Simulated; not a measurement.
# Al2Se3 (Cc): H_i (bond centre, by Se), q = 0, part 2 of 2

How does the lattice of Al2Se3 (Cc) respond to H_i (bond centre, by Se) at charge 0, and which states lie at the filling edge? The model is a cell of 40 host atoms with 1 H put in.

Plane-wave PAW DFT, PBEsol; relaxation and single points of a defect supercell.

So far: Set-up; Relaxation, PBEsol.

## 3. Single point on the relaxed structure

Level of this step: plane-wave PAW DFT, PBEsol; single point of a neutral defect supercell on the structure relaxed with PBEsol.

This run also reports how far each state near the gap is spread, and the spin density at the nuclei.

File q0_M1.point/input.yaml:

```yaml
crystal:
  checkpoint: "../q0_M1.relax.run"
  host: checkpoint
basis:
  ecutwfc: 420
  xc_grid: 2
hamiltonian:
  xc: pbesol
kpoints:
  mp_grid: { grid: [1, 1, 1], shift: [0.25, 0.25, 0.25] }
magnetization:
  spin_polarized: true
  initial_magnetization: 1
  spin_locking: { lock_magnetization: hard }
scf:
  occupations: { method: fixed }
  max_iter: 80
output:
  forces: true
  eigenvalues: true
  charged_corrections:
    epsilon: [[6.2, 0.0, -0.07], [0.0, 6.31, 0.0], [-0.07, 0.0, 6.5]]
    static_epsilon: [[8.77, 0.0, -1.53], [0.0, 8.81, 0.0], [-1.53, 0.0, 12.2]]
    defect_position: [0.110909, 0.829314, 0.40158]
  eigenstates: { localisation: true }
  populations: true
  efg: {}
checkpoint:
  read: "../q0_M1.relax.run"
  write: "../q0_M1.point.run"
  compress: false
  write_wavefunctions: false
  write_every: 100000
```

Launch:

```
dft run input.yaml --threads 4 --pin off --max-ram 6594MiB --backend cpu --events-out ev --progress --plain --runs-dir out
```

Numbers of over 12 decimals in the logs are rounded to 6 here.

The program printed:

```text
[...]
crystal.checkpoint: the structure is that of <dir>, a `relax` run, at its step 12: its result, under pbesol at a charge of 0 e; 41 atoms read, 0 with a starting moment; crystal.structure_sha256 for this input is
[...]
Crystal: 41 atoms, lattice volume = 981.585 Å³
Basis set: ecut = 420 eV, 19191 PW (Γ), exchange–correlation on 144×144×180 points (8 copies of the dense FFT grid, shifted against one another)
Bands: 261, of which v1, the nominal top of the filled ones, is band 217 counted from 1 (216 counted from 0)
Symmetry: 1 space group operations
[...]
k-points: 1
[...]
Starting moments: Σ|m| = 1 μB on 41 of 41 sites; this step starts from the density that it was given
[...]
SCF iter   1: F=—  HF=-138619.643913 eV  |F-HF|=—  |Δ(HF+E_count)|=         —  Δρ=7.20e-7 (↑7.20e-7 ↓6.99e-7)  dr2=2.53e-8  dr2_m=2.46e-10  M=1.000 μB ∫|m|=1.080 μB  β_m=0.30  ethr=1.85e-11  ⟨swp⟩=4.0  Hψ=1306  notcnv=0
[...]
SCF iter   2: F=-138619.643913 eV  HF=-138619.643913 eV  |F-HF|=8.03e-9  |Δ(HF+E_count)|=   3.93e-9  Δρ=5.56e-7 (↑5.56e-7 ↓5.42e-7)  dr2=1.58e-8  dr2_m=1.35e-10  M=1.000 μB ∫|m|=1.080 μB  ethr=5.85e-12  ⟨swp⟩=3.0  Hψ=1174  notcnv=0
SCF 1 converged in 2 iterations: F = -138619.643913 eV  dr2 = 1.58e-8
[...]
SCF converged after 2 iterations
Magnetization: 1.0000 μB (217.0000 up, 216.0000 down)
Absolute magnetization: 1.0628 μB (∫|ρ↑−ρ↓|, with the PAW one-centre terms)
[...]
Per-site moments (μB) at R_I (Å): [(-0.000117041, 0.957068), (0.00080173, 0.955431), (0.00305261, 0.954691), [... 38 left out ...]
Free energy (F): -138619.643913 eV
[...]
Internal energy: -138619.643913 eV  (E = F + TS)
E sigma→0 (E₀):  -138619.643913 eV
Fermi energy:    6.392553 (↑ 6.392553, ↓ 5.840995) eV
[...]
--- Forces (eV/Å), atoms counted from 1 ---
  atom   1  Al     0.00146063    -0.00061546     0.00198638
  atom   2  Al     0.00046027    -0.00053356    -0.00094625
  [... 3 atoms left out ...]
  atom   6  Al     0.00218845     0.00206286    -0.00316172
  [... 2 atoms left out ...]
  atom   9  Al    -0.00099068     0.00447261    -0.00085044
  [... 3 atoms left out ...]
  atom  13  Al    -0.00037717     0.00072702     0.00130036
  [... 4 atoms left out ...]
  atom  18  Se    -0.00033695    -0.00085670    -0.00174551
  [... 2 atoms left out ...]
  atom  21  Se     0.00055469     0.00066701     0.00193943
  [... 5 atoms left out ...]
  atom  27  Se     0.00100658    -0.00106535    -0.00015833
  [... 5 atoms left out ...]
  atom  33  Se    -0.00020493     0.00561371    -0.00256649
  [... 6 atoms left out ...]
  atom  40  Se     0.00174813     0.00032940     0.00242347
  atom  41  H     -0.00014980    -0.00288676     0.00041797
  max |Σ_I F_I| component: 3.73e-5 eV/Å
--- PAW observables at the nuclei: V_zz in 10²¹ V/m², potentials from the cell's mean, atoms counted from 1 ---
  atom   1  Al V_zz =    -1.947246   η = 0.3337   by run symmetry: allowed
            electrostatic potential = -1226.428130 V   contact ρ = 10042.638700 e/Å³   contact ρ_s (e/Å³): all electrons -0.029523, valence -0.029343
  [... 8 lines on atoms farther from the defect left out ...]
  atom   6  Al V_zz =    -1.719610   η = 0.3060   by run symmetry: allowed
[...]
atom   9  Al V_zz =    -2.261779   η = 0.5850   by run symmetry: allowed
[...]
atom  13  Al V_zz =    -1.809744   η = 0.6620   by run symmetry: allowed
[...]
atom  18  Se V_zz =   -21.254560   η = 0.4113   by run symmetry: allowed
[...]
atom  21  Se V_zz =   -20.890236   η = 0.5289   by run symmetry: allowed
[...]
atom  27  Se V_zz =   -11.599464   η = 0.3807   by run symmetry: allowed
[...]
atom  33  Se V_zz =   +16.704628   η = 0.9440   by run symmetry: allowed
[...]
atom  40  Se V_zz =   -12.880226   η = 0.5870   by run symmetry: allowed
[...]
atom  41  H  V_zz =    +1.002752   η = 0.0155   by run symmetry: allowed
[...]
--- Band table (eV) ---
[...]
--- Löwdin populations: 41 sites ---
  site symbol       q [e]    m [muB]
     0     Al      2.5178    -0.0004
     1     Al      2.5072     0.0033
  [... 3 atoms left out ...]
     5     Al      2.4990     0.0013
  [... 2 atoms left out ...]
     8     Al      2.5409     0.1901
  [... 3 atoms left out ...]
    12     Al      2.5007     0.0070
  [... 4 atoms left out ...]
    17     Se     16.3097     0.0507
  [... 2 atoms left out ...]
    20     Se     16.3354     0.0015
  [... 5 atoms left out ...]
    26     Se     16.2061     0.0218
  [... 5 atoms left out ...]
    32     Se     16.0912     0.4224
  [... 6 atoms left out ...]
    39     Se     16.2110     0.0311
    40      H      1.0946     0.1100
  spilling = 0.004228 (of n_electrons = 433.000000)
```

It took 24 s on 4 threads of Arm Neoverse V2, shared host; peak memory 2.6 GiB.

From eigenstates.tsv, first k-point; energies on the run's zero. The participation number counts the atoms that a state is spread over, of 41; bands count from 0.

```tsv
spin	band	energy (eV)	occupation	participation	largest share on	share
down	210	5.056	1.00	17.3	Se22	0.15
down	211	5.252	1.00	22.3	Se20	0.10
down	212	5.389	1.00	11.8	Se19	0.15
down	213	5.537	1.00	13.6	Se22	0.17
down	214	5.703	1.00	11.3	Se23	0.19
down	215	5.841	1.00	11.1	Se24	0.17
down	216	6.935	0.00	6.2	Se33	0.32
down	217	8.368	0.00	26.7	Al6	0.09
down	218	8.472	0.00	29.8	Al7	0.07
down	219	8.511	0.00	35.8	Al2	0.06
down	220	8.573	0.00	33.1	Al2	0.07
up	211	5.227	1.00	22.6	Se20	0.11
up	212	5.367	1.00	12.0	Se19	0.16
up	213	5.519	1.00	13.8	Se22	0.15
up	214	5.677	1.00	11.7	Se23	0.19
up	215	5.829	1.00	11.2	Se24	0.17
up	216	6.393	1.00	6.6	Se33	0.31
up	217	8.355	0.00	26.5	Al6	0.09
up	218	8.463	0.00	31.5	Al8	0.06
up	219	8.501	0.00	36.6	Al2	0.05
up	220	8.564	0.00	33.1	Al2	0.07
up	221	8.630	0.00	30.4	Al12	0.09
```

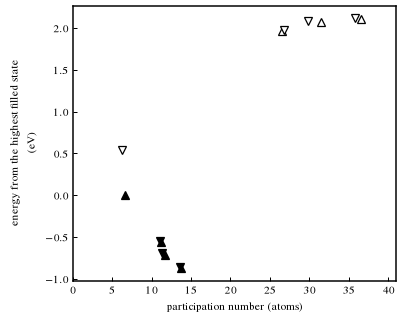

States next to the filling edge at the first k-point: energy against spread. Filled marks are occupied, open marks empty; triangles up and down are the spins.

Under PBEsol at one point at (¼, ¼, ¼), the highest filled state is spin up, spread over 7 of 41 atoms, and the lowest empty one, 0.54 eV above it, is spin down, spread over 6 of 41 atoms.

Löwdin populations of the atoms near the centre, and their excess over far atoms of the same element, which can also hold differences between inequivalent host sites (the log counts sites from 0):

```tsv
atom	distance from the centre (Å)	electrons	excess
H41	0.09	1.095	-
Al9	1.62	2.541	0.034
Se33	1.87	16.091	-0.160
Al13	2.98	2.501	-0.006
Se40	3.11	16.211	-0.040
Se27	3.14	16.206	-0.045
Al1	3.16	2.518	0.011
Se18	3.27	16.310	0.058
```

The largest moments in the atoms' spheres: Se33 0.11, H41 0.10, Se18 0.03, Al9 0.02, Se40 0.02, Se20 0.02 μB.

Contact couplings A = (2/3) μ0 ge μB gN μN ρs / (2S h), for each element's most abundant magnetic isotope:

```tsv
atom	isotope	distance from the centre (Å)	contact spin density (e/Å³)	A (MHz)
Al9	27Al	1.62	1.85	319.9
H41	1H	0.09	0.308	203.8
Se20	77Se	4.92	0.989	125.5
Se33	77Se	1.87	0.967	122.7
Se27	77Se	3.14	0.518	65.7
Se28	77Se	6.08	0.492	62.4
Al4	27Al	6.69	0.319	55.1
Se19	77Se	6.79	0.103	13.0
Al3	27Al	5.14	0.0647	11.2
Se26	77Se	3.85	0.0841	10.7
```

## 4. What came out

| Property | Result |
| --- | --- |
| charge | 0 |
| total moment | 1.00 μB, locked in the input |
| energy gained in the first finished relaxation of this state as set up | 7.66 eV, from the start as set up |
| largest displacement from the places given at the start | 0.64 Å |
| neighbours of H41 | Al 1.69, Se 1.81, Al 2.92, Al 3.09, Se 3.15, Se 3.16 Å |
| highest filled state at the first k-point | spin up, spread over 7 of 41 atoms |
| lowest empty state at the first k-point | 0.54 eV above it, spin down, spread over 6 of 41 atoms |
| largest contact hyperfine coupling | 320 MHz (27Al, Al9) |

**Reading.** At charge 0 the cell relaxes by 7.66 eV from its start (a figure that depends in part on that start) in its first finished relaxation; after the last one (PBEsol) atoms stand up to 0.64 Å from the places given at the start; at the first k-point the highest filled state is spread over 7 of 41 atoms and the lowest empty one lies 0.54 eV above it. The energy fell by 7.657 eV from the randomly displaced start; against the sites as typed, Se33 ends farthest off, by 0.64 Å, once the mean shift is taken out. Limits: one k-point off the zone centre stands for the whole zone; PBEsol makes the gap too small and tends to spread out bound carriers.

[Logs are printed without paths, hosts, clocks, repeated set-up lines and the standing remarks that a program may print on its own settings, such as how far it seeks lower states.]

[Hosts, paths, dates, database ids (printed as entryN), source tags and the programs' standing remarks are cut or masked in the printed files.]

[A defect's name tells the site on which it was built; relaxed atoms can leave that site.]

[For some hosts the program warned that the k-mesh of the response run may be too coarse for force constants and the static dielectric constant; such warnings are not shown here.]
